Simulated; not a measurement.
Run report: C$_{2}$H$_{9}$AsSi, molecular dynamics (part 1 of 3)

System: C$_{2}$H$_{9}$AsSi, SMILES CC([SiH3])[AsH2].
Method: UKS r2SCAN/6-31G*.

The geometry comes from this level: PBE0-D4/def2-TZVP. Figures and captions count atoms from 1; the log counts them from 0 in places.

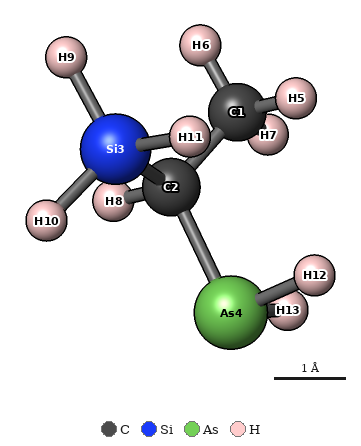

Figure 1. The starting structure (ball-and-stick view, seen at a tilt; atoms are numbered from 1 in the order of the input). Bond lengths as drawn: As–C 1.98 Å, As–H 1.53 Å, C–C 1.52 Å, C–H 1.09 to 1.10 Å, C–Si 1.88 Å and H–Si 1.49 Å.

**The input**
```yaml
crystal:
  periodic: [false, false, false]
  atoms:
    - {symbol: C, position_ang: [-0.584767, 0.936131, 0.845133]}
    - {symbol: C, position_ang: [-0.430531, -0.041494, -0.313401]}
    - {symbol: Si, position_ang: [0.308221, -1.680826, 0.233559]}
    - {symbol: As, position_ang: [0.622543, 0.663616, -1.839645]}
    - {symbol: H, position_ang: [0.385825, 1.180988, 1.284958]}
    - {symbol: H, position_ang: [-1.212706, 0.519664, 1.639881]}
    - {symbol: H, position_ang: [-1.039327, 1.874890, 0.517626]}
    - {symbol: H, position_ang: [-1.409864, -0.270299, -0.750654]}
    - {symbol: H, position_ang: [-0.508357, -2.263783, 1.333959]}
    - {symbol: H, position_ang: [0.355454, -2.646531, -0.896056]}
    - {symbol: H, position_ang: [1.691370, -1.463621, 0.739434]}
    - {symbol: H, position_ang: [1.818101, 1.089075, -0.993657]}
    - {symbol: H, position_ang: [0.024536, 2.067389, -1.786336]}
basis:
  gaussian: {orbitals: "6-31G*"}
magnetization: {spin_polarized: true, initial_magnetization: 0}
hamiltonian: {xc: {name: r2SCAN}}
md: {timestep: 0.5 fs, n_steps: 50, ensemble: nve, temperature: 1500, initial_velocities: maxwell_boltzmann, seed: 302}
```

Run on 4 threads of Arm Neoverse V1, 23 GiB of memory available, shared host.

Launch command:
```bash
dft run in.yaml --threads 4 --pin off --events-out ev --progress --plain --max-ram 10444MiB
```

**The program's output**
```
Functional definition: r2SCAN
  name "r2SCAN"
  cite "Furness, Kaplan, Ning, Perdew & Sun, J. Phys. Chem. Lett. 11, 8208 (2020) doi:10.1021/acs.jpclett.0c02405"
  cite "Furness, Kaplan, Ning, Perdew & Sun, J. Phys. Chem. Lett. 11, 9248 (2020) doi:10.1021/acs.jpclett.0c03077"
  parent r2scan
  parameter k0 = 0.174
  parameter k1 = 0.065
  parameter a1 = 4.9479
  exchange = r2scan_x(k0 = k0, k1 = k1, a1 = a1)
  correlation = r2scan_c
1315 factors; their error is unknown
mean field evaluation 1: about -70922.4590 eV, gradient 3.5e1 eV
mean field evaluation 2: about -70911.7209 eV, gradient 5.5e1 eV
mean field evaluation 4: about -70928.4791 eV, gradient 3.0e0 eV
mean field evaluation 8: about -70928.5215 eV, gradient 5.5e-2 eV
mean field evaluation 16: about -70928.3990 eV, gradient 1.7e-4 eV
mean field -70928.39904051 eV, -2606.5705877432 hartree, gradient 2.7e-5 eV, S^2 0.000000; 0 other end points of the search recorded, 0 dependent functions left out
the calculation of the forces begins
reference -70928.39905261 eV, -2606.5705881876 hartree; 34, 34 occupied and 68, 68 virtual orbitals, 1315 factors
md step     0: t =     0.00 fs  T =  1500.0 K  F+E_penalty+E_count = -70928.39904051 eV  E_kin = 2.132790 eV  conserved = -70926.26625053 eV  (32 SCF iters)
these checks for a lower state are left out or cut short: starts, cluster_reference, orbital_swaps, neighbouring_geometries, increment
1315 factors; their error is unknown
mean field -70928.34768538 eV, -2606.5687004769 hartree, gradient 1.4e-5 eV, S^2 0.000000; 0 other end points of the search recorded, 0 dependent functions left out
the calculation of the forces begins
reference -70928.34769748 eV, -2606.5687009215 hartree; 34, 34 occupied and 68, 68 virtual orbitals, 1315 factors
md step     1: t =     0.50 fs  T =  1464.4 K  F+E_penalty+E_count = -70928.34768538 eV  E_kin = 2.082108 eV  conserved = -70926.26557710 eV  (33 SCF iters)
[... from here on the SCF iterations and repeated set-up lines of each step are left out, up to the last step ...]
md step     2: t =     1.00 fs  T =  1374.8 K  F+E_penalty+E_count = -70928.21844565 eV  E_kin = 1.954829 eV  conserved = -70926.26361641 eV  (32 SCF iters)
md step     3: t =     1.50 fs  T =  1252.8 K  F+E_penalty+E_count = -70928.04225045 eV  E_kin = 1.781341 eV  conserved = -70926.26090947 eV  (32 SCF iters)
md step     4: t =     2.00 fs  T =  1127.1 K  F+E_penalty+E_count = -70927.86102328 eV  E_kin = 1.602510 eV  conserved = -70926.25851292 eV  (33 SCF iters)
md step     5: t =     2.50 fs  T =  1022.7 K  F+E_penalty+E_count = -70927.71156522 eV  E_kin = 1.454107 eV  conserved = -70926.25745833 eV  (33 SCF iters)
md step     6: t =     3.00 fs  T =   951.1 K  F+E_penalty+E_count = -70927.61027136 eV  E_kin = 1.352298 eV  conserved = -70926.25797351 eV  (33 SCF iters)
md step     7: t =     3.50 fs  T =   907.5 K  F+E_penalty+E_count = -70927.54965802 eV  E_kin = 1.290330 eV  conserved = -70926.25932823 eV  (33 SCF iters)
md step     8: t =     4.00 fs  T =   877.9 K  F+E_penalty+E_count = -70927.50882360 eV  E_kin = 1.248299 eV  conserved = -70926.26052424 eV  (34 SCF iters)
md step     9: t =     4.50 fs  T =   849.1 K  F+E_penalty+E_count = -70927.46826918 eV  E_kin = 1.207252 eV  conserved = -70926.26101763 eV  (34 SCF iters)
md step    10: t =     5.00 fs  T =   814.3 K  F+E_penalty+E_count = -70927.41861757 eV  E_kin = 1.157773 eV  conserved = -70926.26084480 eV  (33 SCF iters)
md step    11: t =     5.50 fs  T =   774.0 K  F+E_penalty+E_count = -70927.36087484 eV  E_kin = 1.100562 eV  conserved = -70926.26031295 eV  (34 SCF iters)
md step    12: t =     6.00 fs  T =   733.2 K  F+E_penalty+E_count = -70927.30224154 eV  E_kin = 1.042532 eV  conserved = -70926.25970914 eV  (33 SCF iters)
md step    13: t =     6.50 fs  T =   698.1 K  F+E_penalty+E_count = -70927.25181904 eV  E_kin = 0.992642 eV  conserved = -70926.25917748 eV  (34 SCF iters)
md step    14: t =     7.00 fs  T =   674.8 K  F+E_penalty+E_count = -70927.21819526 eV  E_kin = 0.959444 eV  conserved = -70926.25875108 eV  (33 SCF iters)
md step    15: t =     7.50 fs  T =   668.2 K  F+E_penalty+E_count = -70927.20858505 eV  E_kin = 0.950124 eV  conserved = -70926.25846096 eV  (34 SCF iters)
md step    16: t =     8.00 fs  T =   681.9 K  F+E_penalty+E_count = -70927.22800752 eV  E_kin = 0.969571 eV  conserved = -70926.25843668 eV  (34 SCF iters)
md step    17: t =     8.50 fs  T =   716.1 K  F+E_penalty+E_count = -70927.27714942 eV  E_kin = 1.018250 eV  conserved = -70926.25889989 eV  (34 SCF iters)
md step    18: t =     9.00 fs  T =   766.0 K  F+E_penalty+E_count = -70927.34911588 eV  E_kin = 1.089106 eV  conserved = -70926.26000978 eV  (34 SCF iters)
md step    19: t =     9.50 fs  T =   819.8 K  F+E_penalty+E_count = -70927.42735852 eV  E_kin = 1.165700 eV  conserved = -70926.26165872 eV  (31 SCF iters)
md step    20: t =    10.00 fs  T =   861.0 K  F+E_penalty+E_count = -70927.48764857 eV  E_kin = 1.224240 eV  conserved = -70926.26340832 eV  (33 SCF iters)
md step    21: t =    10.50 fs  T =   872.4 K  F+E_penalty+E_count = -70927.50498687 eV  E_kin = 1.240386 eV  conserved = -70926.26460074 eV  (33 SCF iters)
md step    22: t =    11.00 fs  T =   843.2 K  F+E_penalty+E_count = -70927.46359384 eV  E_kin = 1.198979 eV  conserved = -70926.26461453 eV  (33 SCF iters)
md step    23: t =    11.50 fs  T =   775.8 K  F+E_penalty+E_count = -70927.36621002 eV  E_kin = 1.103089 eV  conserved = -70926.26312086 eV  (33 SCF iters)
md step    24: t =    12.00 fs  T =   687.9 K  F+E_penalty+E_count = -70927.23846330 eV  E_kin = 0.978059 eV  conserved = -70926.26040442 eV  (33 SCF iters)
md step    25: t =    12.50 fs  T =   609.3 K  F+E_penalty+E_count = -70927.12381469 eV  E_kin = 0.866317 eV  conserved = -70926.25749733 eV  (33 SCF iters)
md step    26: t =    13.00 fs  T =   570.8 K  F+E_penalty+E_count = -70927.06746914 eV  E_kin = 0.811632 eV  conserved = -70926.25583674 eV  (33 SCF iters)
md step    27: t =    13.50 fs  T =   589.8 K  F+E_penalty+E_count = -70927.09493575 eV  E_kin = 0.838582 eV  conserved = -70926.25635389 eV  (34 SCF iters)
md step    28: t =    14.00 fs  T =   660.9 K  F+E_penalty+E_count = -70927.19837686 eV  E_kin = 0.939640 eV  conserved = -70926.25873649 eV  (34 SCF iters)
md step    29: t =    14.50 fs  T =   759.1 K  F+E_penalty+E_count = -70927.34102525 eV  E_kin = 1.079333 eV  conserved = -70926.26169267 eV  (34 SCF iters)
md step    30: t =    15.00 fs  T =   852.5 K  F+E_penalty+E_count = -70927.47611604 eV  E_kin = 1.212204 eV  conserved = -70926.26391202 eV  (34 SCF iters)
md step    31: t =    15.50 fs  T =   915.6 K  F+E_penalty+E_count = -70927.56662357 eV  E_kin = 1.301796 eV  conserved = -70926.26482750 eV  (34 SCF iters)
md step    32: t =    16.00 fs  T =   935.6 K  F+E_penalty+E_count = -70927.59490841 eV  E_kin = 1.330346 eV  conserved = -70926.26456286 eV  (34 SCF iters)
md step    33: t =    16.50 fs  T =   913.1 K  F+E_penalty+E_count = -70927.56180245 eV  E_kin = 1.298230 eV  conserved = -70926.26357201 eV  (33 SCF iters)
md step    34: t =    17.00 fs  T =   856.8 K  F+E_penalty+E_count = -70927.48044320 eV  E_kin = 1.218184 eV  conserved = -70926.26225909 eV  (34 SCF iters)
md step    35: t =    17.50 fs  T =   780.2 K  F+E_penalty+E_count = -70927.37019742 eV  E_kin = 1.109347 eV  conserved = -70926.26085079 eV  (33 SCF iters)
md step    36: t =    18.00 fs  T =   698.7 K  F+E_penalty+E_count = -70927.25287508 eV  E_kin = 0.993428 eV  conserved = -70926.25944724 eV  (33 SCF iters)
md step    37: t =    18.50 fs  T =   627.7 K  F+E_penalty+E_count = -70927.15064093 eV  E_kin = 0.892466 eV  conserved = -70926.25817478 eV  (34 SCF iters)
md step    38: t =    19.00 fs  T =   581.1 K  F+E_penalty+E_count = -70927.08355197 eV  E_kin = 0.826261 eV  conserved = -70926.25729066 eV  (34 SCF iters)
md step    39: t =    19.50 fs  T =   568.4 K  F+E_penalty+E_count = -70927.06532479 eV  E_kin = 0.808205 eV  conserved = -70926.25712006 eV  (34 SCF iters)
md step    40: t =    20.00 fs  T =   591.2 K  F+E_penalty+E_count = -70927.09841572 eV  E_kin = 0.840590 eV  conserved = -70926.25782543 eV  (33 SCF iters)
md step    41: t =    20.50 fs  T =   641.7 K  F+E_penalty+E_count = -70927.17171373 eV  E_kin = 0.912478 eV  conserved = -70926.25923595 eV  (33 SCF iters)
md step    42: t =    21.00 fs  T =   704.9 K  F+E_penalty+E_count = -70927.26324555 eV  E_kin = 1.002332 eV  conserved = -70926.26091341 eV  (33 SCF iters)
md step    43: t =    21.50 fs  T =   762.8 K  F+E_penalty+E_count = -70927.34697149 eV  E_kin = 1.084616 eV  conserved = -70926.26235595 eV  (34 SCF iters)
md step    44: t =    22.00 fs  T =   800.0 K  F+E_penalty+E_count = -70927.40070012 eV  E_kin = 1.137559 eV  conserved = -70926.26314118 eV  (33 SCF iters)
md step    45: t =    22.50 fs  T =   808.7 K  F+E_penalty+E_count = -70927.41285862 eV  E_kin = 1.149884 eV  conserved = -70926.26297417 eV  (33 SCF iters)
md step    46: t =    23.00 fs  T =   791.3 K  F+E_penalty+E_count = -70927.38697089 eV  E_kin = 1.125158 eV  conserved = -70926.26181328 eV  (34 SCF iters)
md step    47: t =    23.50 fs  T =   760.8 K  F+E_penalty+E_count = -70927.34180330 eV  E_kin = 1.081706 eV  conserved = -70926.26009739 eV  (35 SCF iters)
md step    48: t =    24.00 fs  T =   735.2 K  F+E_penalty+E_count = -70927.30416789 eV  E_kin = 1.045407 eV  conserved = -70926.25876118 eV  (34 SCF iters)
md step    49: t =    24.50 fs  T =   728.7 K  F+E_penalty+E_count = -70927.29477351 eV  E_kin = 1.036065 eV  conserved = -70926.25870843 eV  (32 SCF iters)
these checks for a lower state are left out or cut short: starts, cluster_reference, orbital_swaps, neighbouring_geometries, increment
1315 factors; their error is unknown
mean field -70927.31502726 eV, -2606.5307509909 hartree, gradient 1.3e-5 eV, S^2 0.000000; 0 other end points of the search recorded, 0 dependent functions left out
the calculation of the forces begins
reference -70927.31503959 eV, -2606.5307514440 hartree; 34, 34 occupied and 68, 68 virtual orbitals, 1315 factors
1315 factors; their error is unknown
mean field evaluation 416: about -70927.3149 eV, gradient 2.8e-1 eV
mean field -70927.31502726 eV, -2606.5307509909 hartree, gradient 1.8e-5 eV, S^2 0.000000; 1 other end points of the search recorded, 0 dependent functions left out
the calculation of the forces begins
reference -70927.31503959 eV, -2606.5307514440 hartree; 34, 34 occupied and 68, 68 virtual orbitals, 1315 factors
md step    50: t =    25.00 fs  T =   742.0 K  F+E_penalty+E_count = -70927.31502726 eV  E_kin = 1.054965 eV  conserved = -70926.26006217 eV  (33 SCF iters)
```

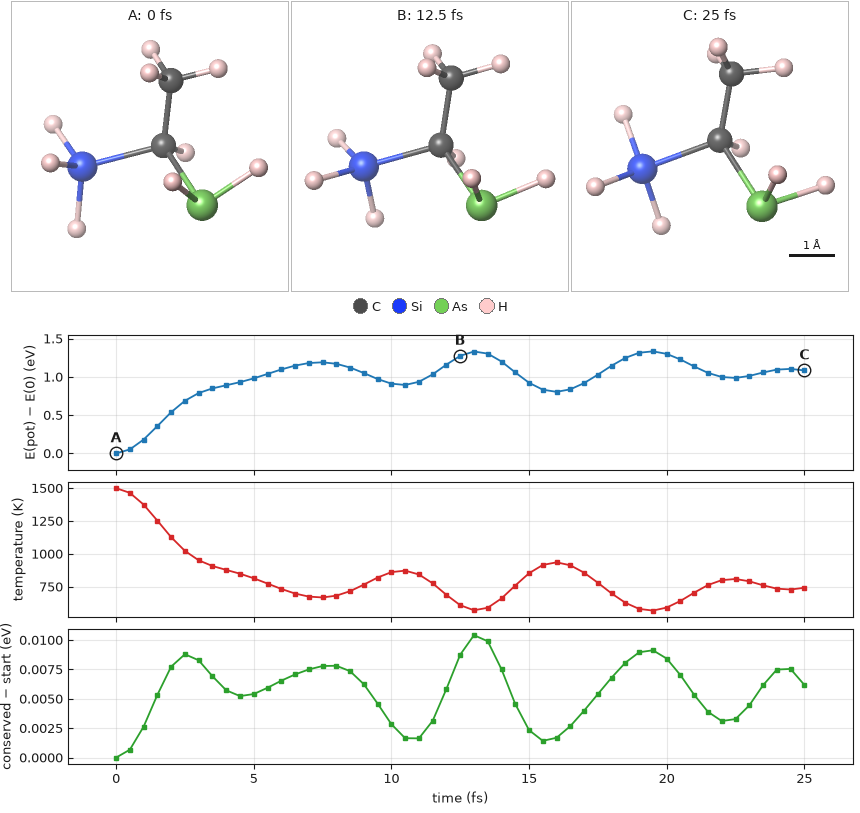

Figure 2. Frames of the molecular dynamics (ball-and-stick, seen at a tilt) above the curves, on which the letters mark them. The trajectory kept here has 51 frames over 25 fs. The temperature starts at 1500 K, ranges from 568 to 1500 K and averages 730 K over the second half. The potential energy ends 1.084 eV above its first value. The conserved quantity stays within 0.01 eV. After an unweighted best fit of the last frame on the first, the root-mean-square displacement is 0.46 Å, and H11 has moved furthest (0.80 Å).

```
Total energy: -70927.31503959 eV, -2606.5307514440 hartree
Atom 0 at    -0.687248     0.975736     0.959668 Å, force    -0.090921     3.442715    -3.100987 eV/Å
Atom 1 at    -0.240742     0.070271    -0.158803 Å, force     0.532863    -0.464965    -0.293485 eV/Å
Atom 2 at     0.302826    -1.714747     0.188786 Å, force     0.031488     0.789496     1.173474 eV/Å
Atom 3 at     0.637036     0.642107    -1.852825 Å, force    -0.421401     1.141506    -0.198611 eV/Å
Atom 4 at    -0.064143     1.448205     1.664018 Å, force     1.842099     0.036665     0.879223 eV/Å
Atom 5 at    -1.404984     0.458342     1.471873 Å, force    -2.306435    -1.230993     1.681460 eV/Å
Atom 6 at    -1.168262     1.924800     0.462954 Å, force     0.302900    -1.611476     0.804193 eV/Å
Atom 7 at    -1.208822    -0.184788    -0.606769 Å, force    -0.122977    -0.347446    -0.220110 eV/Å
Atom 8 at    -0.628777    -1.970281     1.397828 Å, force     0.577706    -0.595870    -0.747436 eV/Å
Atom 9 at     0.034215    -2.252837    -1.134545 Å, force    -0.427577    -0.892870    -0.343530 eV/Å
Atom 10 at     1.748897    -2.102559     0.459479 Å, force    -0.501706     0.352381     0.172679 eV/Å
Atom 11 at     1.373732     1.896805    -1.371826 Å, force     0.176098    -0.171093     0.217026 eV/Å
Atom 12 at    -0.544106     1.610212    -2.233632 Å, force     0.407862    -0.448051    -0.023897 eV/Å
Dipole moment:    -0.154032     0.072072     0.200520 e Å
```

**Trajectory as extended XYZ (Å, eV, eV/Å), 35 of the 51 frames kept, from step=0 to step=50**
```
13
Properties=species:S:1:pos:R:3:forces:R:3 step=0 time_fs=0.0 energy=-70928.39904 temperature=1500.0
C    -0.5848    0.9361    0.8451   -0.0014   0.0705   0.0672
C    -0.4305   -0.0415   -0.3134   -0.0407  -0.0514  -0.0135
Si    0.3082   -1.6808    0.2336    0.0781  -0.1121   0.0100
As    0.6225    0.6636   -1.8396    0.0937  -0.1035  -0.3266
H     0.3858    1.1810    1.2850    0.1278   0.0347   0.0623
H    -1.2127    0.5197    1.6399   -0.0930  -0.0507   0.1117
H    -1.0393    1.8749    0.5176   -0.0699   0.1340  -0.0349
H    -1.4099   -0.2703   -0.7507   -0.1438  -0.0002  -0.0537
H    -0.5084   -2.2638    1.3340   -0.0242  -0.0302   0.0429
H     0.3555   -2.6465   -0.8961    0.0051  -0.0481  -0.0239
H     1.6914   -1.4636    0.7394    0.0467  -0.0056   0.0276
H     1.8181    1.0891   -0.9937    0.0498   0.0558   0.0853
H     0.0245    2.0674   -1.7863   -0.0282   0.1069   0.0455
13
Properties=species:S:1:pos:R:3:forces:R:3 step=1 time_fs=0.5 energy=-70928.34769 temperature=1464.4
C    -0.5887    0.9324    0.8457   -0.1091   0.9171  -0.7829
C    -0.4209   -0.0382   -0.3109   -0.0646  -0.0440  -0.0573
Si    0.3086   -1.6766    0.2325   -0.2782  -0.7261   0.2506
As    0.6221    0.6629   -1.8393    0.2434  -0.1838  -0.3505
H     0.3592    1.1894    1.2850    0.7533   0.0751   0.2981
H    -1.1965    0.5212    1.6224   -0.6893  -0.3904   0.7534
H    -1.0318    1.9003    0.5308    0.0027  -0.3992   0.0119
H    -1.3889   -0.2837   -0.7581   -0.2583   0.0185  -0.0443
H    -0.5317   -2.3034    1.3429    0.3160   0.3040  -0.3705
H     0.3269   -2.6546   -0.9045    0.0360   0.1356   0.1159
H     1.6942   -1.4945    0.7344    0.0951   0.0228   0.0549
H     1.8179    1.1016   -0.9959    0.0098   0.0706   0.0491
H     0.0092    2.0546   -1.8048   -0.0569   0.1999   0.0716
```

The run behind this (13 atoms in its input) took 4 min of wall time on 4 threads of Arm Neoverse V1. The machine was shared with other jobs. The program was a development build.
